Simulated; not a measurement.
**TiO2: geometry relaxation (part 1 of 2)**

The run: geometry relaxation of TiO2 (I4/m, 12 atoms in the cell). Method and program: DFT r2SCAN, scalar-relativistic, plane waves, PAW, no spin polarisation.

The structure derives from a Materials Project entry. It belongs to a series of runs on one base structure; here: volume × 0.94, shape and atoms relaxed. Figures and captions count atoms from 1; the log counts them from 0 in places.

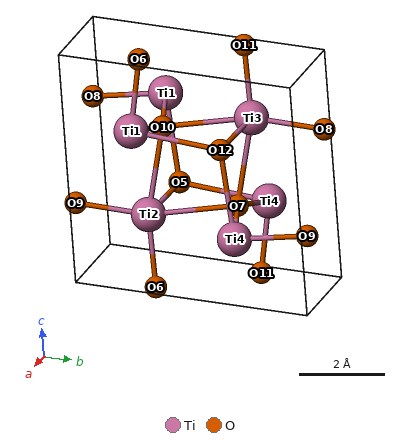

The input geometry (ball-and-stick view of the reduced cell, seen slightly off an axis; atoms are numbered from 1 in the order of the input). An atom can appear more than once, as a periodic image. Near neighbours in the periodic cell (some may lie outside the picture): Ti has 6 O at 1.77 to 2.19 Å; O has 4 Ti at 1.91 to 2.19 Å; O has 2 Ti at 1.77 Å.

**Input file**
```yaml
crystal:
  lattice:
    - [-4.2505564949, 4.2505564949, 1.8507881728]
    - [4.2505564949, -4.2505564949, 1.8507881728]
    - [4.2505564949, 4.2505564949, -1.8507881728]
  atoms:
    - { symbol: Ti, position: [0.2924771655, 0.0003523179, 0.2928294834] }
    - { symbol: Ti, position: [0.0003523179, 0.7075228345, 0.7078751524] }
    - { symbol: Ti, position: [0.9996476821, 0.2924771655, 0.2921248476] }
    - { symbol: Ti, position: [0.7075228345, 0.9996476821, 0.7071705166] }
    - { symbol: O, position: [0.4999529239, 0.1512668009, 0.6512197247] }
    - { symbol: O, position: [0.1615016228, 0.8387518067, 0.0002534295] }
    - { symbol: O, position: [0.1512668009, 0.5000470761, 0.651313877] }
    - { symbol: O, position: [0.1612481933, 0.1615016228, 0.3227498161] }
    - { symbol: O, position: [0.8387518067, 0.8384983772, 0.6772501839] }
    - { symbol: O, position: [0.8487331991, 0.4999529239, 0.348686123] }
    - { symbol: O, position: [0.8384983772, 0.1612481933, 0.9997465705] }
    - { symbol: O, position: [0.5000470761, 0.8487331991, 0.3487802753] }
basis:
  ecutwfc: 500
kpoints:
  mp_grid: { grid: [8, 8, 8] }
hamiltonian:
  xc: r2scan
scf:
  occupations: { method: gaussian, width: 0.02 }
output:
  forces: true
  stress: true
  eigenvalues: true
relax:
  adjacent_minimum: "off"
  f_tol: 0.01
  max_steps: 30
  cell: { stress_tol: 0.1, fix: [volume] }
```

Hardware: 2 threads of Arm Neoverse V1, 24 GiB of memory available, shared host.

Run as:
```bash
dft run input.yaml --threads 2 --pin off --max-ram 5120MiB --backend cpu --events-out ev --progress --plain --runs-dir out
```

**Log**
```
Engine: dft, aarch64-unknown-linux-gnu
Pseudopotentials: kind: paw
Pseudopotential: Ti, paw, valence charge 12, recommended cutoff 500 eV (meta_gga), Ti.paw
Pseudopotential: O, paw, valence charge 6, recommended cutoff 500 eV (meta_gga), O.paw
Functional definition: r2SCAN
  parameter k0 = 0.174
  parameter k1 = 0.065
  parameter a1 = 4.9479
  exchange = r2scan_x(k0 = k0, k1 = k1, a1 = a1)
  correlation = r2scan_c
Crystal: 12 atoms, lattice volume = 133.754 Å³
Basis set: ecut = 500 eV, 3395 PW (Γ), exchange–correlation on 192×192×192 points (64 copies of the dense FFT grid, shifted against one another)
Bands: 60, of which v1, the nominal top of the filled ones, is band 48 counted from 1 (47 counted from 0)
Symmetry: 8 space group operations
Space group: I4/m (ITA 87), of the structure as read, at distance tolerance 5.1e-5 Å
k-points: 78 of 512
Non-local potential: Ti, projectors of the file, l = 0: 3, l = 1: 2, l = 2: 3, l = 3: 1
Non-local potential: O, projectors of the file, l = 0: 2, l = 1: 2, l = 2: 1
PAW form: soft (Blöchl's): semilocal exchange-correlation on the pseudo side does not see the compensation charge
PAW frozen core: Ti, regenerated for the run's functional (the file was generated under x = pbe(κ = 0.804, μ = 0.2195149727645171), c = pbe(β = 0.06672455060314922))
PAW frozen core: O, regenerated for the run's functional (the file was generated under x = pbe(κ = 0.804, μ = 0.2195149727645171), c = pbe(β = 0.06672455060314922))
PAW one-centre angular grid: Ti, 590 points (default); XC on 160 Gauss nodes
PAW one-centre angular grid: O, 302 points (default); XC on 160 Gauss nodes
Initial density: superposition of atomic densities (neutral atoms: chi_scale 0, normalization atom), corrected by the library's trained network
Initial wavefunctions: pseudopotential atomic-orbital guess
Functional: x = r2scan, c = r2scan; τ floored in thin density (d = 2e-4 eV/Å³)
SCF iter   1: F=—  HF=-14584.301805 eV  |F-HF|=—  |Δ(HF+E_count)|=         —  Δρ=2.24e-2  dr2=7.48e-1  dr2_τ=8.43e-1  ethr=1.77e-3  ⟨swp⟩=5.3  Hψ=17648  notcnv=0  defer=17
preconditioner: auto → Resta (q_TF=auto, 2.582 Å⁻¹)  ε∞=6.1  [insulator: Δε(μ)=2.522 eV  Ē_g=11.326 eV  σ=0.020 eV  W_gap=1.00  n_scr=44 (ndim 8)  ℏωp=25.7 eV  f_vac=0.117  D(μ)=0.00/eV (n_scr^D=0)  ε∞_Penn≈6.1]
SCF iter   2: F=—  HF=-14584.445390 eV  |F-HF|=—  |Δ(HF+E_count)|=   1.44e-1  Δρ=1.02e-2  dr2=6.67e-2  dr2_τ=3.80e-2  ethr=7.79e-4  ⟨swp⟩=2.0  Hψ=8096  notcnv=0  defer=427
SCF iter   3: F=—  HF=-14584.439163 eV  |F-HF|=—  |Δ(HF+E_count)|=   6.23e-3  Δρ=3.67e-3  dr2=9.15e-3  dr2_τ=1.03e-3  ethr=6.95e-5  ⟨swp⟩=2.0  Hψ=6946  notcnv=0  defer=427
SCF iter   4: F=—  HF=-14584.439700 eV  |F-HF|=—  |Δ(HF+E_count)|=   5.37e-4  Δρ=1.15e-3  dr2=9.83e-4  dr2_τ=2.28e-4  ethr=9.54e-6  ⟨swp⟩=2.0  Hψ=6634  notcnv=0  defer=427
SCF iter   5: F=—  HF=-14584.439891 eV  |F-HF|=—  |Δ(HF+E_count)|=   1.91e-4  Δρ=2.80e-4  dr2=8.84e-5  dr2_τ=1.86e-5  ethr=1.02e-6  ⟨swp⟩=2.1  Hψ=6952  notcnv=0  defer=427
SCF iter   6: F=—  HF=-14584.439703 eV  |F-HF|=—  |Δ(HF+E_count)|=   1.88e-4  Δρ=9.75e-5  dr2=1.26e-5  dr2_τ=1.09e-6  ethr=9.21e-8  ⟨swp⟩=2.0  Hψ=6332  notcnv=0  defer=427
SCF iter   7: F=—  HF=-14584.439710 eV  |F-HF|=—  |Δ(HF+E_count)|=   7.09e-6  Δρ=2.17e-5  dr2=6.17e-7  dr2_τ=3.98e-8  ethr=1.31e-8  ⟨swp⟩=2.0  Hψ=6730  notcnv=0  defer=427
SCF iter   8: F=-14584.439711 eV  HF=-14584.439710 eV  |F-HF|=3.51e-8  |Δ(HF+E_count)|=   7.11e-7  Δρ=5.30e-6  dr2=4.69e-8  dr2_τ=2.36e-9  ethr=1.04e-10  ⟨swp⟩=11.3  Hψ=20769  notcnv=0
SCF 1 converged in 8 iterations: F = -14584.439711 eV  dr2 = 4.69e-8
  greatest PAW one-centre occupation: 1.000 electrons in one spin orbital (limit 2), on the Ti atom at site 3 (counted from 0), in its partial waves of l = 1
relax step   1: F+E_penalty+E_count = -14584.43971051 eV  Δ(F+E_penalty+E_count) = +0.000e0 eV  max|allowed force component| = 2.630e-1 eV/Å  Δτ_max = 0.0000 Å  P = +14.526 GPa  Ω = 133.754 Å³  fix = [volume]  reactions: volume +14.526 GPa  (8 SCF iters, dr2 threshold 1.00e-7 eV, accepted)
Initial density: handed on by an earlier stage of this run
Initial wavefunctions: those handed on with the density
iter 1 solved again at ethr=8.88e-7 eV; its pass at ethr=3.10e-3 eV (dr2=8.53e-4 eV) is discarded
SCF iter   1: F=—  HF=-14584.442201 eV  |F-HF|=—  |Δ(HF+E_count)|=         —  Δρ=9.87e-4  dr2=8.46e-4  dr2_τ=2.01e-2  ethr=8.88e-7  ⟨swp⟩=3.1  Hψ=19128  notcnv=0  defer=3
preconditioner: auto → Resta (q_TF=auto, 2.582 Å⁻¹)  ε∞=6.5  [insulator: Δε(μ)=2.053 eV  Ē_g=10.932 eV  σ=0.020 eV  W_gap=1.00  n_scr=44 (ndim 8)  ℏωp=25.7 eV  f_vac=0.118  D(μ)=0.00/eV (n_scr^D=0)  ε∞_Penn≈6.5]
SCF iter   2: F=—  HF=-14584.445603 eV  |F-HF|=—  |Δ(HF+E_count)|=   3.40e-3  Δρ=4.94e-4  dr2=2.30e-4  dr2_τ=2.22e-5  ethr=8.81e-7  ⟨swp⟩=2.2  Hψ=9060  notcnv=0
SCF iter   3: F=—  HF=-14584.445585 eV  |F-HF|=—  |Δ(HF+E_count)|=   1.85e-5  Δρ=1.98e-4  dr2=4.66e-5  dr2_τ=7.31e-6  ethr=2.39e-7  ⟨swp⟩=2.0  Hψ=6540  notcnv=0
SCF iter   4: F=—  HF=-14584.445585 eV  |F-HF|=—  |Δ(HF+E_count)|=   2.06e-7  Δρ=8.25e-5  dr2=7.03e-6  dr2_τ=1.12e-6  ethr=4.86e-8  ⟨swp⟩=2.0  Hψ=6864  notcnv=0
SCF iter   5: F=-14584.445586 eV  HF=-14584.445585 eV  |F-HF|=4.42e-7  |Δ(HF+E_count)|=   6.02e-7  Δρ=2.98e-5  dr2=8.51e-7  dr2_τ=8.94e-8  ethr=1.25e-9  ⟨swp⟩=6.1  Hψ=21661  notcnv=0
the search or the solves at the SCF's close seem to have found levels that the self-consistency loop had missed (the run counts 1). By its estimate they hold under 1e-12 electrons; where the run keeps them, the occupations were computed again with them
SCF 2 converged in 5 iterations: F = -14584.445586 eV  dr2 = 8.51e-7
  greatest PAW one-centre occupation: 1.000 electrons in one spin orbital (limit 2), on the Ti atom at site 2 (counted from 0), in its partial waves of l = 1
relax step   2: F+E_penalty+E_count = -14584.44558570 eV  Δ(F+E_penalty+E_count) = -5.875e-3 eV  max|allowed force component| = 7.208e-2 eV/Å  Δτ_max = 0.0083 Å  P = +14.191 GPa  Ω = 133.754 Å³  energy of the carried Pulay correction = -8.878e-17 eV  fix = [volume]  reactions: volume +14.191 GPa  (5 SCF iters, dr2 threshold 1.20e-6 eV, accepted)
iter 1 solved again at ethr=6.17e-7 eV; its pass at ethr=3.10e-3 eV (dr2=5.92e-4 eV) is discarded
SCF iter   1: F=—  HF=-14584.445323 eV  |F-HF|=—  |Δ(HF+E_count)|=         —  Δρ=7.66e-4  dr2=6.43e-4  dr2_τ=1.23e-2  ethr=6.17e-7  ⟨swp⟩=2.4  Hψ=20310  notcnv=0
preconditioner: auto → Resta (q_TF=auto, 2.582 Å⁻¹)  ε∞=6.5  [insulator: Δε(μ)=2.027 eV  Ē_g=10.921 eV  σ=0.020 eV  W_gap=1.00  n_scr=44 (ndim 8)  ℏωp=25.7 eV  f_vac=0.119  D(μ)=0.00/eV (n_scr^D=0)  ε∞_Penn≈6.5]
SCF iter   2: F=—  HF=-14584.447418 eV  |F-HF|=—  |Δ(HF+E_count)|=   2.09e-3  Δρ=4.16e-4  dr2=2.14e-4  dr2_τ=1.14e-5  ethr=6.17e-7  ⟨swp⟩=2.3  Hψ=8436  notcnv=0
SCF iter   3: F=—  HF=-14584.447162 eV  |F-HF|=—  |Δ(HF+E_count)|=   2.56e-4  Δρ=1.23e-4  dr2=1.49e-5  dr2_τ=3.72e-6  ethr=2.23e-7  ⟨swp⟩=2.0  Hψ=6556  notcnv=0
SCF iter   4: F=—  HF=-14584.447167 eV  |F-HF|=—  |Δ(HF+E_count)|=   4.41e-6  Δρ=6.00e-5  dr2=2.93e-6  dr2_τ=3.91e-7  ethr=1.55e-8  ⟨swp⟩=2.0  Hψ=6864  notcnv=0
SCF iter   5: F=—  HF=-14584.447168 eV  |F-HF|=—  |Δ(HF+E_count)|=   1.06e-6  Δρ=3.09e-5  dr2=1.19e-6  dr2_τ=1.34e-7  ethr=3.05e-9  ⟨swp⟩=2.0  Hψ=6864  notcnv=0
SCF iter   6: F=-14584.447168 eV  HF=-14584.447168 eV  |F-HF|=1.22e-7  |Δ(HF+E_count)|=   1.32e-7  Δρ=1.23e-5  dr2=1.76e-7  dr2_τ=2.52e-8  ethr=3.38e-10  ⟨swp⟩=5.7  Hψ=21219  notcnv=0
SCF 3 converged in 6 iterations: F = -14584.447168 eV  dr2 = 1.76e-7
relax step   3: F+E_penalty+E_count = -14584.44716760 eV  Δ(F+E_penalty+E_count) = -1.582e-3 eV  max|allowed force component| = 9.283e-3 eV/Å  Δτ_max = 0.0069 Å  P = +13.970 GPa  Ω = 133.754 Å³  energy of the carried Pulay correction = -5.327e-17 eV  fix = [volume]  reactions: volume +13.970 GPa  (6 SCF iters, dr2 threshold 3.25e-7 eV, accepted)
iter 1 solved again at ethr=4.52e-8 eV; its pass at ethr=3.10e-3 eV (dr2=4.34e-5 eV) is discarded
SCF iter   1: F=—  HF=-14584.447189 eV  |F-HF|=—  |Δ(HF+E_count)|=         —  Δρ=1.92e-4  dr2=4.50e-5  dr2_τ=2.91e-4  ethr=4.52e-8  ⟨swp⟩=3.1  Hψ=20936  notcnv=0
preconditioner: auto → Resta (q_TF=auto, 2.582 Å⁻¹)  ε∞=6.5  [insulator: Δε(μ)=2.027 eV  Ē_g=10.918 eV  σ=0.020 eV  W_gap=1.00  n_scr=44 (ndim 8)  ℏωp=25.7 eV  f_vac=0.118  D(μ)=0.00/eV (n_scr^D=0)  ε∞_Penn≈6.5]
SCF iter   2: F=—  HF=-14584.447272 eV  |F-HF|=—  |Δ(HF+E_count)|=   8.34e-5  Δρ=1.04e-4  dr2=1.46e-5  dr2_τ=5.36e-7  ethr=4.52e-8  ⟨swp⟩=2.0  Hψ=8104  notcnv=0
SCF iter   3: F=—  HF=-14584.447269 eV  |F-HF|=—  |Δ(HF+E_count)|=   2.77e-6  Δρ=4.25e-5  dr2=1.90e-6  dr2_τ=3.11e-7  ethr=1.52e-8  ⟨swp⟩=2.0  Hψ=6552  notcnv=0
SCF iter   4: F=—  HF=-14584.447269 eV  |F-HF|=—  |Δ(HF+E_count)|=   2.81e-8  Δρ=1.72e-5  dr2=4.16e-7  dr2_τ=4.33e-8  ethr=1.98e-9  ⟨swp⟩=2.0  Hψ=6864  notcnv=0
SCF iter   5: F=-14584.447269 eV  HF=-14584.447269 eV  |F-HF|=2.27e-9  |Δ(HF+E_count)|=   4.41e-8  Δρ=8.03e-6  dr2=7.45e-8  dr2_τ=5.07e-9  ethr=1.57e-10  ⟨swp⟩=7.5  Hψ=18794  notcnv=0
SCF 4 converged in 5 iterations: F = -14584.447269 eV  dr2 = 7.45e-8
relax step   4: F+E_penalty+E_count = -14584.44726917 eV  Δ(F+E_penalty+E_count) = -1.016e-4 eV  max|allowed force component| = 9.054e-3 eV/Å  Δτ_max = 0.0007 Å  P = +13.952 GPa  Ω = 133.754 Å³  energy of the carried Pulay correction = -5.327e-17 eV  fix = [volume]  reactions: volume +13.952 GPa  (5 SCF iters, dr2 threshold 1.51e-7 eV, accepted)
Initial wavefunctions: pseudopotential atomic-orbital guess (no wavefunctions were taken with the density)
iter 1 solved again at ethr=2.92e-8 eV; its pass at ethr=3.10e-3 eV (dr2=2.81e-5 eV) is discarded
SCF iter   1: F=—  HF=-14584.447379 eV  |F-HF|=—  |Δ(HF+E_count)|=         —  Δρ=5.74e-5  dr2=1.89e-7  dr2_τ=1.73e-7  ethr=2.92e-8  ⟨swp⟩=4.1  Hψ=31858  notcnv=0
SCF iter   2: F=—  HF=-14584.447198 eV  |F-HF|=—  |Δ(HF+E_count)|=   1.81e-4  Δρ=2.92e-5  dr2=6.81e-8  dr2_τ=5.85e-7  ethr=1.97e-10  ⟨swp⟩=2.1  Hψ=8130  notcnv=0
SCF iter   3: F=—  HF=-14584.447200 eV  |F-HF|=—  |Δ(HF+E_count)|=   1.77e-6  Δρ=3.42e-6  dr2=1.92e-8  dr2_τ=2.03e-9  ethr=7.09e-11  ⟨swp⟩=2.0  Hψ=7174  notcnv=0
SCF iter   4: F=—  HF=-14584.447200 eV  |F-HF|=—  |Δ(HF+E_count)|=   1.08e-8  Δρ=2.26e-6  dr2=4.28e-9  dr2_τ=3.07e-9  ethr=2.00e-11  ⟨swp⟩=2.0  Hψ=6621  notcnv=0
SCF iter   5: F=—  HF=-14584.447200 eV  |F-HF|=—  |Δ(HF+E_count)|=   9.73e-9  Δρ=1.44e-6  dr2=2.57e-9  dr2_τ=3.50e-10  ethr=4.46e-12  ⟨swp⟩=2.0  Hψ=6864  notcnv=0
SCF iter   6: F=-14584.447200 eV  HF=-14584.447200 eV  |F-HF|=1.71e-10  |Δ(HF+E_count)|=  1.93e-10  Δρ=3.21e-7  dr2=1.25e-10  dr2_τ=3.59e-11  ethr=1.00e-12  ⟨swp⟩=3.0  Hψ=17135  notcnv=0
SCF 5 converged in 6 iterations: F = -14584.447200 eV  dr2 = 1.25e-10
relax step   5: F+E_penalty+E_count = -14584.44719974 eV  Δ(F+E_penalty+E_count) = +6.943e-5 eV  max|allowed force component| = 9.092e-3 eV/Å  Δτ_max = 0.0000 Å  P = +13.951 GPa  Ω = 133.754 Å³  fix = [volume]  reactions: volume +13.951 GPa  stress off target by 3.95e-2 GPa on what of the cell is left free  SCF on the basis re-selected at this cell (its energy is not comparable with the rows above)  (6 SCF iters)
```

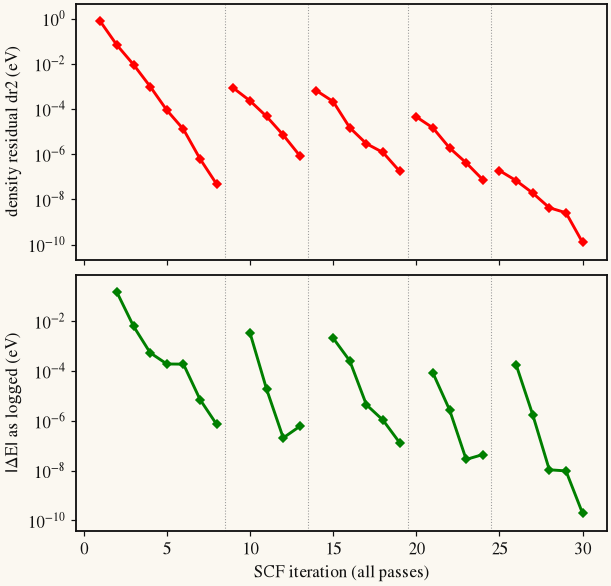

Convergence of the self-consistent field: density residual dr2 and size of the energy change against the SCF iteration. The dotted lines part the SCF passes of the relaxation: geometry steps, rejected trials and re-solves on a re-selected basis. The 5 passes take 5 to 8 iterations each, 30 in all.

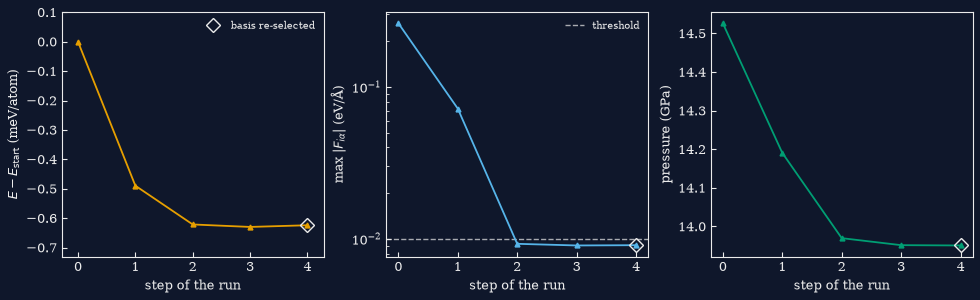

Progress of the relaxation, step by step (the first geometry is step 0 here and step 1 in the log).

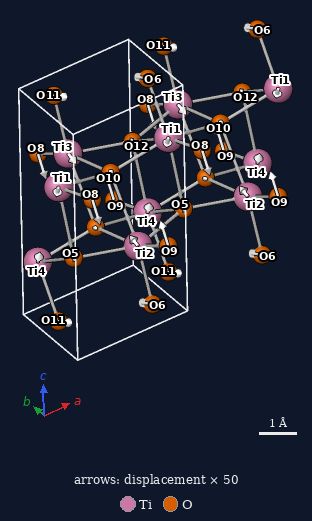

The starting structure with the displacements (without the part carried along by the change of the cell) as white arrows, magnified 50 times (ball-and-stick view of the reduced cell, repeated 2 × 1 × 1, seen slightly off an axis). The largest moves relative to the cell, 0.016 Å, are those of O6, O8, O9 and O11. Largest moves by element: O 0.016 Å, Ti 0.009 Å. The drawn cell changes at constant volume: a 3.702 → 3.715 Å (+0.4 %), b = c 6.290 → 6.281 Å (−0.1 %). Distances before and after: Ti1–O12 2.185 → 2.175 Å, Ti1–O5 2.181 → 2.171 Å, Ti1–O6 1.768 → 1.772 Å. The space group stays I4/m (No. 87). The energy falls by 0.6 meV per atom in 3 geometry steps. Largest force component: 0.26 eV/Å at the start, 0.0091 eV/Å at the end. Pressure: 14.53 GPa at the start and 13.95 GPa at the end. A last SCF at the same geometry on a re-selected plane-wave basis shifts the energy by +0.0 meV per atom. (Atoms are counted from 1 in the order of the input.)

The r2SCAN fixed-volume relaxation behind this (12 atoms in its input) needed 3.7 min on 2 threads of Arm Neoverse V1. The machine was shared, and the program was a development build.
